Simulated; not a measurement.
# Charge state −1 of Sc_Si in SiC (F-43m), part 2 of 2

Wanted: the geometry of Sc_Si at charge −1 in SiC (F-43m), and the states that it brings. We take a cell of 54 host atoms with 1 Si taken out and 1 Sc put in.

Plane-wave PAW DFT, r2SCAN; relaxation and single points of a defect supercell at fixed charge in a uniform background.

So far: Set-up; Geometry, r2SCAN.

## (3) Single point on the relaxed structure

Level of this step: plane-wave PAW DFT, r2SCAN; single point of a charged defect supercell on the structure relaxed with r2SCAN; PAW set soft_1.

This run also reports how far each state near the gap is spread.

qm1.point/input.yaml

```yaml
crystal:
  checkpoint: "../qm1.relax.run"
  host: checkpoint
total_charge: -1
basis:
  ecutwfc: 500
  xc_grid: 2
hamiltonian:
  xc: r2scan
  pseudopotentials: { kind: paw, paw: { folder: soft_1 } }
kpoints:
  mp_grid: { grid: [2, 2, 2], shift: [0.5, 0.5, 0.5] }
scf:
  occupations: { method: fixed }
  max_iter: 80
output:
  forces: true
  eigenvalues: true
  charged_corrections:
    epsilon: 7.06
    static_epsilon: 10.43
    defect_position: [0.333333, 0.666667, 0.666667]
  eigenstates: { localisation: true }
  populations: true
  band_densities: [{ bands: [v1, v1] }, { bands: [c1, c1] }]
  write_density: true
  write_potential: true
  volumetric_format: npy
checkpoint:
  read: "../qm1.relax.run"
  write: "../qm1.point.run"
  compress: false
  write_wavefunctions: false
  write_every: 100000
```

On the command line:

```bash
$ dft run input.yaml --threads 4 --pin off --max-ram 7536MiB --backend cpu --events-out ev --progress --plain --runs-dir out
```

Numbers of over 12 decimals in the logs are rounded to 6 here.

The program printed:

```text
[...]
crystal.checkpoint: the structure is that of <dir>, a `relax` run, at its step 5: its result, under r2scan at a charge of -1 e; 54 atoms read, 0 with a starting moment; crystal.structure_sha256 for this input is
[...]
Crystal: 54 atoms, lattice volume = 558.142 Å³
Basis set: ecut = 500 eV, 14163 PW (Γ), exchange–correlation on 144×144×144 points (8 copies of the dense FFT grid, shifted against one another)
Bands: 166, of which v1, the nominal top of the filled ones, is band 112 counted from 1 (111 counted from 0)
Symmetry: 1 space group operations
[...]
k-points: 4 of 8 (time reversal used)
[...]
SCF iter   1: F=—  HF=-25554.564527 eV  |F-HF|=—  |Δ(HF+E_count)|=         —  Δρ=2.66e-6  dr2=3.42e-8  dr2_τ=7.29e-10  ethr=4.83e-11  ⟨swp⟩=3.0  Hψ=1552  notcnv=0
[...]
SCF iter   2: F=-25554.564527 eV  HF=-25554.564527 eV  |F-HF|=8.80e-9  |Δ(HF+E_count)|=   1.47e-8  Δρ=1.71e-6  dr2=1.45e-8  dr2_τ=2.88e-10  ethr=1.53e-11  ⟨swp⟩=7.2  Hψ=3221  notcnv=0
SCF 1 converged in 2 iterations: F = -25554.564527 eV  dr2 = 1.45e-8
[...]
SCF converged after 2 iterations
Free energy (F): -25554.564527 eV
[...]
Internal energy: -25554.564527 eV  (E = F + TS)
E sigma→0 (E₀):  -25554.564527 eV
Fermi energy:    9.767548 eV
[...]
--- Forces (eV/Å), atoms counted from 1 ---
  atom   1  Si    -0.00094622    -0.00142882    -0.00011062
  atom   2  C      0.00045363     0.00010886    -0.00101552
  [... 15 atoms left out ...]
  atom  18  C      0.00534139     0.00152865     0.00004822
  [... 2 atoms left out ...]
  atom  21  Si     0.00022833    -0.00048030     0.00054101
  [... 8 atoms left out ...]
  atom  30  C     -0.00057594     0.00709833    -0.00181482
  [... 2 atoms left out ...]
  atom  33  Si    -0.00263637    -0.00314219    -0.00409873
  atom  34  C     -0.00004157     0.00222472     0.00541766
  atom  35  Sc    -0.00315098    -0.00274807    -0.00114975
  atom  36  C      0.00454932     0.00899089     0.00444219
  [... 10 atoms left out ...]
  atom  47  Si    -0.00092870    -0.00206698    -0.00247645
  [... 3 atoms left out ...]
  atom  51  Si    -0.00028162    -0.00165442    -0.00109682
  [... 1 atom left out ...]
  atom  53  Si     0.00439793    -0.00315722    -0.00345232
  [... 1 atom left out ...]
  max |Σ_I F_I| component: 1.61e-3 eV/Å
--- Charged-cell corrections in eV (Makov–Payne, q = -1.000 e, ε = 7.060 of the electrons, 10.430 with the ions) ---
[...]
E_corr1          = +0.357746  (monopole, q²α_M/2εL)
  F Makov-Payne    = n/a  (the rows are of the electrons' constant alone; dft place-levels tells what screens the charge)
[...]
--- Band table (eV) ---
[...]
[... further k-points left out ...]
--- Löwdin populations: 54 sites ---
  site symbol       q [e]
     0     Si      2.9643
     1      C      4.9784
  [... 15 atoms left out ...]
    17      C      5.0417
  [... 2 atoms left out ...]
    20     Si      2.9572
  [... 8 atoms left out ...]
    29      C      5.0416
  [... 2 atoms left out ...]
    32     Si      2.9563
    33      C      5.0417
    34     Sc     10.0958
    35      C      5.0426
  [... 10 atoms left out ...]
    46     Si      2.9572
  [... 3 atoms left out ...]
    50     Si      2.9572
  [... 1 atom left out ...]
    52     Si      2.9564
  [... 1 atom left out ...]
  spilling = 0.009945 (of n_electrons = 224.000000)
--- Band densities, each state counted as filled ---
  window                                       electrons  max residual (eV)  cut levels
  bands: [v1, v1]                               2.000000             2.2e-9           1
  bands: [c1, c1]                               2.000000             1.5e-4           0
```

The job ended after 20 s (4 threads of Arm Neoverse V2, shared host; peak memory 2.4 GiB; 76 s of CPU time).

States next to the filling edge at the first k-point, on the run's own zero (eigenstates.tsv). The participation number counts the atoms that a state is spread over, of 54; bands count from 0.

| spin | band | energy (eV) | occupation | participation | largest share on | share |
| --- | --- | --- | --- | --- | --- | --- |
| both | 106 | 8.780 | 2.00 | 35.5 | C28 | 0.06 |
| both | 107 | 9.241 | 2.00 | 35.6 | C10 | 0.05 |
| both | 108 | 9.241 | 2.00 | 35.6 | C10 | 0.05 |
| both | 109 | 9.475 | 2.00 | 6.3 | C36 | 0.36 |
| both | 110 | 9.685 | 2.00 | 9.7 | C18 | 0.21 |
| both | 111 | 9.685 | 2.00 | 9.7 | C30 | 0.25 |
| both | 112 | 12.360 | 0.00 | 49.4 | Sc35 | 0.04 |
| both | 113 | 12.389 | 0.00 | 50.3 | Si37 | 0.03 |
| both | 114 | 12.389 | 0.00 | 50.3 | Si37 | 0.03 |
| both | 115 | 13.036 | 0.00 | 45.3 | Sc35 | 0.07 |
| both | 116 | 13.036 | 0.00 | 45.3 | Sc35 | 0.07 |

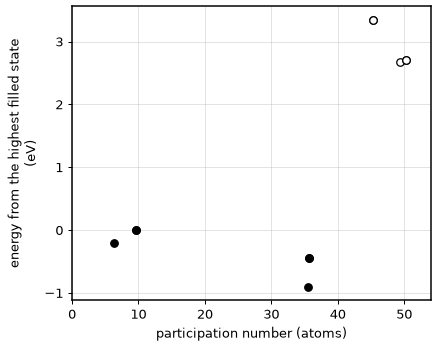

States next to the filling edge at the first k-point: energy against spread. Filled marks are occupied, open marks empty.

Under r2SCAN at the first k-point of a 2×2×2 shifted mesh, the highest filled state is spread over 10 of 54 atoms, and the lowest empty one, 2.68 eV above it, is spread over 49 of 54 atoms.

Löwdin populations of the atoms near the centre, and their excess over far atoms of the same element, which can also hold differences between inequivalent host sites (the log counts sites from 0):

| atom | distance from the centre (Å) | electrons | excess |
| --- | --- | --- | --- |
| Sc35 | 0.01 | 10.096 | - |
| C34 | 2.07 | 5.042 | 0.061 |
| C36 | 2.08 | 5.043 | 0.062 |
| C30 | 2.08 | 5.042 | 0.061 |
| C18 | 2.08 | 5.042 | 0.061 |
| Si51 | 3.08 | 2.957 | -0.005 |
| Si21 | 3.09 | 2.957 | -0.005 |
| Si53 | 3.09 | 2.956 | -0.006 |

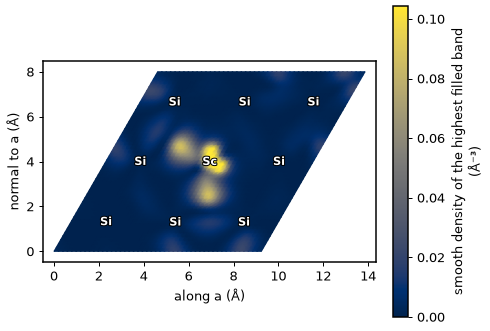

Smooth density of the highest filled band in the ac plane at fractional y = 0.667, through the centre, with atoms of Si and Sc within 0.45 Å of it.

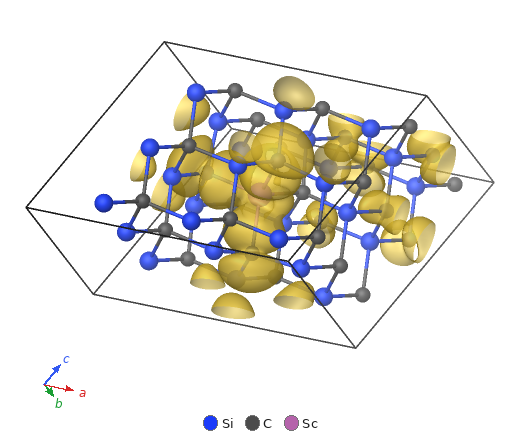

Surface of smooth density of the highest filled band = 0.01 Å⁻³, which holds about 70 % of the integral of its size.

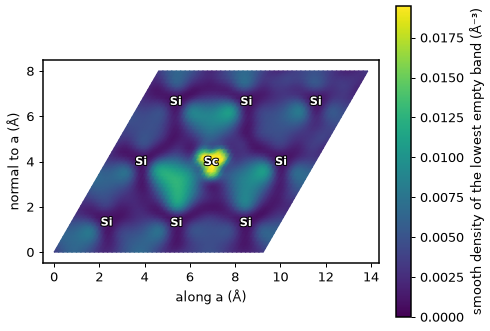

Smooth density of the lowest empty band in the ac plane at fractional y = 0.667, through the centre, with atoms of Si and Sc within 0.45 Å of it.

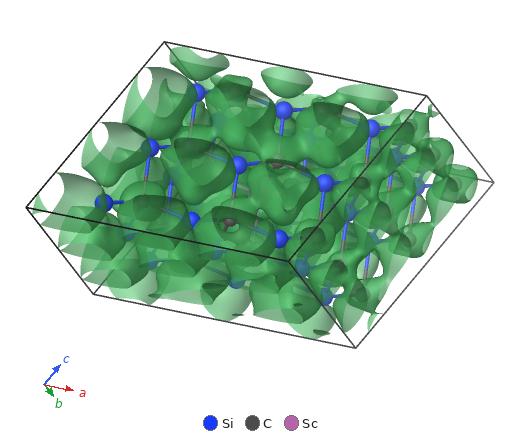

Surface of smooth density of the lowest empty band = 0.0036 Å⁻³, which holds about 70 % of the integral of its size.

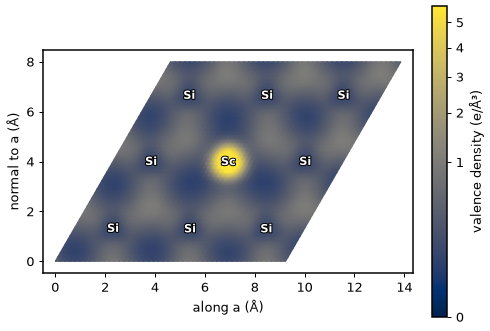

Valence density in the ac plane at fractional y = 0.667, through the centre, with atoms of Si and Sc within 0.45 Å of it. It is the smooth field of the valence electrons, not physical close to the nuclei. The colour scale is stretched toward low values.

From the caveats of place-levels on the r2SCAN run of this state at a 2×2×2 shifted mesh, each cut to its opening words:

- charge −1: it parts from the run at its places by a charge that spreads by about 1.7 Å along one vector (1.3 Å or more is wide), by its potential at epsilon 7.06, taken [...]
- charge −1: its alignment with the host at atomic sites is doubtful: the mean over the far sites moves by +0.2283 eV from their farther parts to their nearer, more than [...]

## (4) Summary of results

```yaml
charge: −1
total_moment: none, the run has no spin polarisation
energy_gained_in_the_first_finished_relaxation_of_this_state_as_set_up: 4.15 eV, from the randomly displaced start
largest_displacement_from_the_ideal_sites: 0.19 Å
neighbours_of_sc35: C 2.08, C 2.08, C 2.08, C 2.08, Si 3.09, Si 3.09, Si 3.09, Si 3.09, Si 3.09, Si 3.09, Si 3.09, Si 3.09, Si 3.09, Si 3.09 Å
move_of_sc35_off_its_site: 0.00 Å
highest_filled_state_at_the_first_k_point: spread over 10 of 54 atoms
lowest_empty_state_at_the_first_k_point: 2.68 eV above it, spread over 49 of 54 atoms
```

What this shows: At charge −1 the cell relaxes by 4.15 eV from its start (a figure that depends in part on that start) in its first finished relaxation; after the last one (r2SCAN) atoms stand up to 0.19 Å from the ideal sites; at the first k-point the highest filled state is spread over 10 of 54 atoms and the lowest empty one lies 2.68 eV above it. place-levels (r2SCAN) holds charge −1 at 0 μB (lowest) and 2 μB (1.94 eV over the lowest), and puts (0/−1) at 0.50 eV above the valence top, with a gap of 1.71 eV. The energy fell by 4.151 eV from the randomly displaced start; against the sites as typed, C36 ends farthest off, by 0.19 Å, once the mean shift is taken out. Against a neutral run at the same places, place-levels reads the difference in charge as wide (1.70 Å where it is widest against the cell, wide from 1.31 Å); the carrier so read can be that of either run. What this leaves open: r2SCAN makes the gap too small and tends to spread out bound carriers.

[Logs are printed without paths, hosts, clocks, repeated set-up lines and the standing remarks that a program may print on its own settings, such as how far it seeks lower states.]

[Hosts, paths, dates, database ids (printed as entryN), source tags and the programs' standing remarks are cut or masked in the printed files.]

[A defect's name tells the site on which it was built; relaxed atoms can leave that site.]

[For some hosts the program warned that the k-mesh of the response run may be too coarse for force constants and the static dielectric constant; such warnings are not shown here.]
